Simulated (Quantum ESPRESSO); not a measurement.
## SrO: deformation potentials from strained cells

Wanted: volume and shear deformation potentials of SrO, with elastic constants from the same runs. The cell was relaxed beforehand at this level; its volume lies 6.1 % under that of the starting entry.

Calculated with Quantum ESPRESSO 7.5; DFT LDA, scalar-relativistic, plane waves, PseudoDojo norm-conserving pseudopotentials.

## Step 1: Starting point

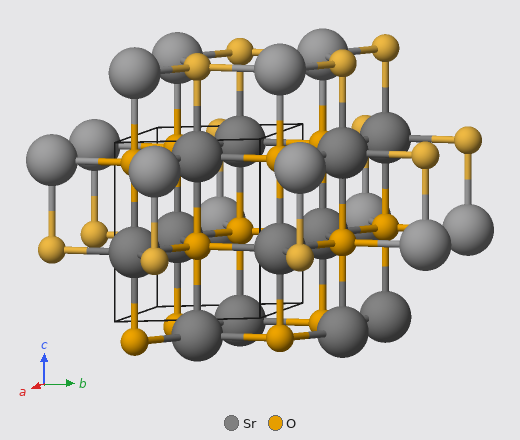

The starting structure, seen slightly off an axis (strontium grey, oxygen orange). 2×2×1 cells are drawn. Some periodic images of atoms are drawn too.

## Step 2: Ground state

The self-consistent density of the unstrained cell, on which its band runs build.

The input, scf.in:

```
 &control
    calculation='scf',
    prefix='x',
    outdir='./tmp',
    pseudo_dir='./pseudo',
    tprnfor=.true.,
    tstress=.true.,
 /
 &system
    ibrav=0,
    nat=4,
    ntyp=2,
    ecutwfc=84.0,
    occupations='fixed',
    nbnd=18,
 /
 &electrons
    conv_thr=1.0d-12,
    mixing_beta=0.7,
    electron_maxstep=100,
 /
ATOMIC_SPECIES
 Sr     87.6200  Sr.upf
 O      15.9990  O.upf
CELL_PARAMETERS angstrom
     4.186757247    0.000000000    0.000000000
    -2.093378623    3.625838136    0.000000000
     0.000000000    0.000000000    5.046337504
ATOMIC_POSITIONS crystal
 Sr     0.333333333   0.666666667   0.937500000
 Sr     0.666666667   0.333333333   0.437500000
 O      0.333333333   0.666666667   0.437500000
 O      0.666666667   0.333333333   0.937500000
K_POINTS automatic
 6 6 6 0 0 0
```

The run is started by

```
$ OMP_NUM_THREADS=1 mpirun -n 4 pw.x -nk 4 -in scf.in > scf.out
```

The program printed:

```text
Program PWSCF v.7.5

     This program is part of the open-source Quantum ESPRESSO suite
     for quantum simulation of materials; please cite
         "P. Giannozzi et al., J. Phys.:Condens. Matter 21 395502 (2009);
         "P. Giannozzi et al., J. Phys.:Condens. Matter 29 465901 (2017);
         "P. Giannozzi et al., J. Chem. Phys. 152 154105 (2020);
     in publications or presentations arising from this work. More details at

     Message from routine setup:
[...]
Total force =     0.000001     Total SCF correction =     0.000000

     Computing stress (Cartesian axis) and pressure

          total   stress  (Ry/bohr**3)                   (kbar)     P=       -0.17
  -0.00000101   0.00000000   0.00000000           -0.15        0.00        0.00
   0.00000000  -0.00000101  -0.00000000            0.00       -0.15       -0.00
   0.00000000  -0.00000000  -0.00000150            0.00       -0.00       -0.22

     Writing all to output data dir ./tmp/x.save/ :
     XML data file, charge density, pseudopotentials, collected wavefunctions

   JOB DONE.
[key lines of the parts left out:]
!    total energy              =    -203.61413817 Ry
convergence has been achieved in  15 iterations
```

Wall time 20 s (4 MPI ranks of Arm Neoverse V2, shared host); peak memory 0.1 GiB; 78 s of CPU time.

Numbers from this step:

```yaml
free_energy: -2770.3115 eV
energy_per_atom: -692.5779 eV
volume_per_atom: 19.15 Å³
pressure: -0.01733 GPa
gap_on_the_ground_state_mesh: 2.654 eV
```

At this level the gap is 2.65 eV on the k-mesh of the self-consistent run, which can miss the band edges.

## Step 3: Curvature at the band edges

Central differences along 13 directions give the curvature at each extremum. Two step lengths are used, which the caption names.

The input, bands.in:

```
 &control
  verbosity = 'high'
    calculation='bands',
    prefix='x',
    outdir='./tmp',
    pseudo_dir='./pseudo',
 /
 &system
  nbnd = 26
    ibrav=0,
    nat=4,
    ntyp=2,
    ecutwfc=84.0,
    occupations='fixed',
 /
 &electrons
  diago_full_acc = .true.
  diago_thr_init = 1.0d-9
    conv_thr=1.0d-12,
    mixing_beta=0.7,
    electron_maxstep=100,
 /
ATOMIC_SPECIES
 Sr     87.6200  Sr.upf
 O      15.9990  O.upf
CELL_PARAMETERS angstrom
     4.186757247    0.000000000    0.000000000
    -2.093378623    3.625838136    0.000000000
     0.000000000    0.000000000    5.046337504
ATOMIC_POSITIONS crystal
 Sr     0.333333333   0.666666667   0.937500000
 Sr     0.666666667   0.333333333   0.437500000
 O      0.333333333   0.666666667   0.437500000
 O      0.666666667   0.333333333   0.937500000
K_POINTS crystal
 212
   0.000000000  0.000000000  0.000000000 1
   0.005330745 -0.002665372  0.000000000 1
   0.000000000  0.004616560  0.000000000 1
   0.000000000  0.000000000  0.006425196 1
   0.003769406  0.001379698  0.000000000 1
   0.003769406 -0.005149104  0.000000000 1
   0.003769406 -0.001884703  0.004543300 1
   0.003769406 -0.001884703 -0.004543300 1
      [... 204 more points cut here ...]
```

The run is started by

```
$ OMP_NUM_THREADS=1 mpirun -n 4 pw.x -nk 4 -in bands.in > bands.out
```

The program printed:

```text
[banner, memory and clock lines left out]
Program PWSCF v.7.5

     Atomic positions and unit cell read from directory:
     ./tmp/x.save/

     Message from routine setup:
     using ibrav=0 with symmetry is DISCOURAGED, use correct ibrav instead

     G-vector sticks info

     bravais-lattice index     =            0
     lattice parameter (alat)  =       7.9118  a.u.
     unit-cell volume          =     516.9626 (a.u.)^3
     number of atoms/cell      =            4
     number of atomic types    =            2
     number of electrons       =        32.00
[...]
k = 0.0053 0.0000 0.0000 (  6723 PWs)   bands (ev):

[...]
15.3570  15.3946

          k = 0.0000 0.0053 0.0000 (  6723 PWs)   bands (ev):

[...]
15.3570  15.3946

          k = 0.0000 0.0000 0.0053 (  6723 PWs)   bands (ev):

[...]
15.3561  15.3561

     [... levels at further points cut ...]
          k = 0.3641 0.5466-0.0308 (  6718 PWs)   bands (ev):

[...]
-6.2670  -6.2285   5.2332   5.2450   5.9192   5.9204   5.9295   6.1934
     9.8520   9.8754  13.5741  13.7385  14.0930  14.6079  14.9543  15.9123
    16.2921  17.3464

     XML data file, pseudopotentials, collected wavefunctions
```

It took 88 s on 4 MPI ranks; peak memory 0.09 GiB.

This step gave:

| Item | Value |
| --- | --- |
| gap | 2.654 eV |
| least direct gap at the extrema | 2.654 eV |

Principal masses from central differences at 0.008 and 0.03 1/Å; none where several bands meet, where no mass tensor could be fitted or where the gap at the point is too small for a parabola; 0.04 and 0.08 1/Å away from Γ, extrapolated to zero step, since the plane-wave count jumps with k. Band extrema:

```
      band  point      k1      k2  k3  valleys in the zone  degeneracy  E - E_VBM (eV)  direct gap there (eV)  m1 (m_e)  m2 (m_e)  m3 (m_e)  DOS mass of one valley (m_e)  conductivity mass (m_e)  non-parabolicity (1/eV)
conduction      Γ       0       0   0                    1           1           2.654                  2.654     0.356     0.356     0.477                         0.393                    0.389                        -
conduction      K  0.3333  0.3333   0                    2           1            3.57                  3.606     0.551     0.686     0.686                         0.638                    0.634                        -
   valence      Γ       0       0   0                    1           1               0                  2.654     0.315      3.92      3.92                          1.69                    0.815                        -
   valence      K  0.3333  0.3333   0                    2           1         -0.0361                  3.606       1.6       1.6      1.81                          1.67                     1.67                        -
```

The refined gap is 2.654 eV, within a few meV of the value on the ground-state mesh.

## Step 4: Ground state of the strained cell: uniform, +1 %

Uniform scaling of the cell gives the volume potentials and the stiffness against it.

The cell differs from the one that the last finished run ended in (a 4.187 → 4.229 Å, b 4.187 → 4.229 Å, c 5.046 → 5.097 Å).

Edit scf.in of step 2 so:

```diff
@@ -17,3 +17,3 @@
  &electrons
-    conv_thr=1.0d-12,
+    conv_thr=1.0d-10,
     mixing_beta=0.7,
@@ -25,5 +25,5 @@
 CELL_PARAMETERS angstrom
-     4.186757247    0.000000000    0.000000000
-    -2.093378623    3.625838136    0.000000000
-     0.000000000    0.000000000    5.046337504
+     4.228624820    0.000000000    0.000000000
+    -2.114312410    3.662096517    0.000000000
+     0.000000000    0.000000000    5.096800879
 ATOMIC_POSITIONS crystal
@@ -34,2 +34,2 @@
 K_POINTS automatic
- 6 6 6 0 0 0
+ 6 6 4 0 0 0
```

The run is started by

```
$ OMP_NUM_THREADS=1 mpirun -n 4 pw.x -nk 4 -in scf.in > scf.out
```

The program printed:

```text
[banner, memory and clock lines left out]
Program PWSCF v.7.5

     Message from routine setup:
     using ibrav=0 with symmetry is DISCOURAGED, use correct ibrav instead

     G-vector sticks info

     bravais-lattice index     =            0
     lattice parameter (alat)  =       7.9909  a.u.
     unit-cell volume          =     532.6270 (a.u.)^3
     number of atoms/cell      =            4
     number of atomic types    =            2
     number of electrons       =        32.00
[...]
atom    4 type  2   force =     0.00000000    0.00000000    0.00000045

     Total force =     0.000001     Total SCF correction =     0.000000

     Computing stress (Cartesian axis) and pressure

          total   stress  (Ry/bohr**3)                   (kbar)     P=      -23.62
  -0.00015436  -0.00000000   0.00000000          -22.71       -0.00        0.00
   0.00000000  -0.00015436  -0.00000000            0.00      -22.71       -0.00
   0.00000000  -0.00000000  -0.00017293            0.00       -0.00      -25.44

     XML data file, charge density, pseudopotentials, collected wavefunctions
[key lines of the parts left out:]
!    total energy              =    -203.61282026 Ry
convergence has been achieved in  14 iterations
```

The job ended after 16 s (4 MPI ranks; peak memory 0.24 GiB; 63 s of CPU time).

A gap read on the k-mesh alone can miss the band edges.

## Step 5: Strained cell: uniform, +1 %

The levels at the band extrema in this cell.

The input, bands.in:

```
 &control
  verbosity = 'high'
    calculation='bands',
    prefix='x',
    outdir='./tmp',
    pseudo_dir='./pseudo',
 /
 &system
  nbnd = 23
    ibrav=0,
    nat=4,
    ntyp=2,
    ecutwfc=84.0,
    occupations='fixed',
 /
 &electrons
  diago_full_acc = .true.
  diago_thr_init = 1.0d-9
    conv_thr=1.0d-10,
    mixing_beta=0.7,
    electron_maxstep=100,
 /
ATOMIC_SPECIES
 Sr     87.6200  Sr.upf
 O      15.9990  O.upf
CELL_PARAMETERS angstrom
     4.228624820    0.000000000    0.000000000
    -2.114312410    3.662096517    0.000000000
     0.000000000    0.000000000    5.096800879
ATOMIC_POSITIONS crystal
 Sr     0.333333333   0.666666667   0.937500000
 Sr     0.666666667   0.333333333   0.437500000
 O      0.333333333   0.666666667   0.437500000
 O      0.666666667   0.333333333   0.937500000
K_POINTS crystal
 2
   0.000000000  0.000000000  0.000000000 1
   0.000000000  0.000000000  0.000000000 1
```

The run is started by

```
$ OMP_NUM_THREADS=1 mpirun -n 4 pw.x -nk 4 -in bands.in > bands.out
```

The program printed:

```text
[banner, memory and clock lines left out]
Program PWSCF v.7.5

     Atomic positions and unit cell read from directory:
     ./tmp/x.save/

     Message from routine setup:
     using ibrav=0 with symmetry is DISCOURAGED, use correct ibrav instead

     Message from routine divide_et_impera:
     suboptimal parallelization: some nodes have no k-points

     G-vector sticks info

     bravais-lattice index     =            0
     lattice parameter (alat)  =       7.9909  a.u.
     unit-cell volume          =     532.6270 (a.u.)^3
     number of atoms/cell      =            4
[...]
ethr =  1.00E-09,  avg # of iterations = 48.0

     End of band structure calculation

          k = 0.0000 0.0000 0.0000 (  6947 PWs)   bands (ev):

   -26.0697 -25.8728  -8.7375  -8.7265  -8.7223  -8.2567  -8.2567  -7.9156
    -7.9156  -7.7051   4.8500   4.8500   5.0600   5.0600   5.7012   5.9551
     8.5199  12.0817  12.0817  13.1894  14.1473  14.6592  14.6592

          k = 0.0000 0.0000 0.0000 (  6947 PWs)   bands (ev):

   -26.0697 -25.8728  -8.7375  -8.7265  -8.7223  -8.2567  -8.2567  -7.9156
    -7.9156  -7.7051   4.8500   4.8500   5.0600   5.0600   5.7012   5.9551
     8.5199  12.0817  12.0817  13.1894  14.1473  14.6592  14.6592

     XML data file, pseudopotentials, collected wavefunctions
```

It took 2.4 s on 4 MPI ranks; peak memory 0.24 GiB; 9.3 s of CPU time.

From the highest filled level of the list; bands 1 to 16 are filled. Levels at the listed points:

```
k1  k2  k3  band 14 (eV)  band 15 (eV)  band 16 (eV)  band 17 (eV)  band 18 (eV)  band 19 (eV)
 0   0   0       -0.8951       -0.2538             0         2.565         6.127         6.127
 0   0   0       -0.8951       -0.2538             0         2.565         6.127         6.127
```

## Step 6: Ground state of the strained cell: uniform, -1 %

The same strain reversed: the difference of the two runs gives the linear term.

The cell differs from the one that the last finished run ended in (a 4.229 → 4.145 Å, b 4.229 → 4.145 Å, c 5.097 → 4.996 Å).

Edit scf.in of step 4 so:

```diff
@@ -25,5 +25,5 @@
 CELL_PARAMETERS angstrom
-     4.228624820    0.000000000    0.000000000
-    -2.114312410    3.662096517    0.000000000
-     0.000000000    0.000000000    5.096800879
+     4.144889675    0.000000000    0.000000000
+    -2.072444837    3.589579754    0.000000000
+     0.000000000    0.000000000    4.995874129
 ATOMIC_POSITIONS crystal
```

The run is started by

```
$ OMP_NUM_THREADS=1 mpirun -n 4 pw.x -nk 4 -in scf.in > scf.out
```

The program printed:

```text
[banner, memory and clock lines left out]
Program PWSCF v.7.5

     Message from routine setup:
     using ibrav=0 with symmetry is DISCOURAGED, use correct ibrav instead

     G-vector sticks info

     bravais-lattice index     =            0
     lattice parameter (alat)  =       7.8327  a.u.
     unit-cell volume          =     501.6083 (a.u.)^3
     number of atoms/cell      =            4
     number of atomic types    =            2
     number of electrons       =        32.00
[...]
Total force =     0.000001     Total SCF correction =     0.000000
     SCF correction compared to forces is large: reduce conv_thr to get better values

     Computing stress (Cartesian axis) and pressure

          total   stress  (Ry/bohr**3)                   (kbar)     P=       26.89
   0.00017507  -0.00000000  -0.00000000           25.75       -0.00       -0.00
  -0.00000000   0.00017507  -0.00000000           -0.00       25.75       -0.00
   0.00000000   0.00000000   0.00019815            0.00        0.00       29.15

     XML data file, charge density, pseudopotentials, collected wavefunctions
[key lines of the parts left out:]
!    total energy              =    -203.61271285 Ry
convergence has been achieved in  12 iterations
```

It took 14 s on 4 MPI ranks; peak memory 0.24 GiB.

The run ends at a pressure of 2.69 GPa.

## Step 7: Strained cell: uniform, -1 %

Edit bands.in of step 5 so:

```diff
@@ -26,5 +26,5 @@
 CELL_PARAMETERS angstrom
-     4.228624820    0.000000000    0.000000000
-    -2.114312410    3.662096517    0.000000000
-     0.000000000    0.000000000    5.096800879
+     4.144889675    0.000000000    0.000000000
+    -2.072444837    3.589579754    0.000000000
+     0.000000000    0.000000000    4.995874129
 ATOMIC_POSITIONS crystal
```

The run is started by

```
$ OMP_NUM_THREADS=1 mpirun -n 4 pw.x -nk 4 -in bands.in > bands.out
```

The program printed:

```text
[banner, memory and clock lines left out]
Program PWSCF v.7.5

     Atomic positions and unit cell read from directory:
     ./tmp/x.save/

     Message from routine setup:
     using ibrav=0 with symmetry is DISCOURAGED, use correct ibrav instead

     Message from routine divide_et_impera:
     suboptimal parallelization: some nodes have no k-points

     G-vector sticks info

     bravais-lattice index     =            0
     lattice parameter (alat)  =       7.8327  a.u.
     unit-cell volume          =     501.6083 (a.u.)^3
     number of atoms/cell      =            4
[...]
ethr =  1.00E-09,  avg # of iterations = 51.0

     End of band structure calculation

          k = 0.0000 0.0000 0.0000 (  6519 PWs)   bands (ev):

   -25.2718 -25.0179  -8.2550  -8.1994  -8.0554  -7.4891  -7.4891  -7.0800
    -7.0800  -6.8371   5.3221   5.3221   5.6070   5.6070   6.4201   6.5463
     9.2894  12.8006  12.8006  14.1243  15.0417  15.6571  15.6571

          k = 0.0000 0.0000 0.0000 (  6519 PWs)   bands (ev):

   -25.2718 -25.0179  -8.2550  -8.1994  -8.0554  -7.4891  -7.4891  -7.0800
    -7.0800  -6.8371   5.3221   5.3221   5.6070   5.6070   6.4201   6.5463
     9.2894  12.8006  12.8006  14.1243  15.0417  15.6571  15.6571

     XML data file, pseudopotentials, collected wavefunctions
```

Wall time 2.3 s (4 MPI ranks); peak memory 0.24 GiB; 8.9 s of CPU time.

From the highest filled level of the list; bands 1 to 16 are filled. Levels at the listed points:

```
k1  k2  k3  band 14 (eV)  band 15 (eV)  band 16 (eV)  band 17 (eV)  band 18 (eV)  band 19 (eV)
 0   0   0       -0.9392       -0.1261             0         2.743         6.254         6.254
 0   0   0       -0.9392       -0.1261             0         2.743         6.254         6.254
```

## Step 8: Ground state of the strained cell: along x, +1 %

A stretch along x gives the potentials and stresses for that axis.

The cell differs from the one that the last finished run ended in (a 4.145 → 4.229 Å, b 4.145 → 4.197 Å, c 4.996 → 5.046 Å, γ 120.0 → 120.2°).

The input, relax.in:

```
 &control
    calculation='relax',
    prefix='x',
    outdir='./tmp',
    pseudo_dir='./pseudo',
    tprnfor=.true.,
    tstress=.true.,
    forc_conv_thr=1.5d-04,
    etot_conv_thr=1.0d-06,
    nstep=40,
 /
 &system
    ibrav=0,
    nat=4,
    ntyp=2,
    ecutwfc=84.0,
    occupations='fixed',
    nbnd=18,
 /
 &electrons
    conv_thr=1.0d-10,
    mixing_beta=0.7,
    electron_maxstep=100,
 /
 &ions
 /
ATOMIC_SPECIES
 Sr     87.6200  Sr.upf
 O      15.9990  O.upf
CELL_PARAMETERS angstrom
     4.228624820    0.000000000    0.000000000
    -2.114312410    3.625838136    0.000000000
     0.000000000    0.000000000    5.046337504
ATOMIC_POSITIONS crystal
 Sr     0.333333333   0.666666667   0.937500000
 Sr     0.666666667   0.333333333   0.437500000
 O      0.333333333   0.666666667   0.437500000
 O      0.666666667   0.333333333   0.937500000
K_POINTS automatic
 6 6 4 0 0 0
```

The run is started by

```
$ OMP_NUM_THREADS=1 mpirun -n 4 pw.x -nk 4 -in relax.in > relax.out
```

The program printed:

```text
[banner, memory and clock lines left out]
Program PWSCF v.7.5

     Message from routine setup:
     using ibrav=0 with symmetry is DISCOURAGED, use correct ibrav instead

     G-vector sticks info

     bravais-lattice index     =            0
     lattice parameter (alat)  =       7.9909  a.u.
     unit-cell volume          =     522.1322 (a.u.)^3
     number of atoms/cell      =            4
     number of atomic types    =            2
     number of electrons       =        32.00
[...]
bfgs converged in   6 scf cycles and   5 bfgs steps
     (criteria: energy <  1.0E-06 Ry, force <  1.5E-04 Ry/Bohr)

     End of BFGS Geometry Optimization

     Final energy             =    -203.6139092991 Ry

     File ./tmp/x.bfgs deleted, as requested
Begin final coordinates

ATOMIC_POSITIONS (crystal)
[...]
O                0.3328243466        0.6656486942        0.4375002485
O                0.6671756534        0.3343513058        0.9375002485
End final coordinates

     XML data file, charge density, pseudopotentials, collected wavefunctions
[key lines of the parts left out:]
!    total energy              =    -203.61390930 Ry
convergence has been achieved in   5 iterations
```

The job ended after 85 s (4 MPI ranks; peak memory 0.24 GiB).

Relaxation path:

```
step  energy less that of the first step (eV)  largest force (eV/Å)
   1                                   0.0000                0.0651
   2                                  -0.0002                0.0508
   3                                  -0.0004                0.0351
   4                                  -0.0005                0.0120
   5                                  -0.0006                0.0019
   6                                  -0.0006                0.0018
```

The relaxed structure:

```xyz
4
Lattice="4.2286 0.0000 0.0000 -2.1143 3.6258 0.0000 0.0000 0.0000 5.0463" Properties=species:S:1:pos:R:3 pbc="T T T"
Sr    0.0000    2.4111    4.7309
Sr    2.1143    1.2147    2.2078
O     0.0000    2.4135    2.2078
O     2.1143    1.2123    4.7309
```

First to last step the energy falls by 0.001 eV; the largest move, 0.006 Å, is that of Sr2 and 1 other atom alike.

[end of part 1 of 3]

[Launcher and loader lines and one remark on files are left out of these logs.]

[Logs are printed without paths, hosts, clocks, repeated set-up lines and the standing remarks that a program may print on its own settings, such as how far it seeks lower states.]

[Hosts, paths, dates, database ids (printed as entryN), source tags and the programs' standing remarks are cut or masked in the printed files.]
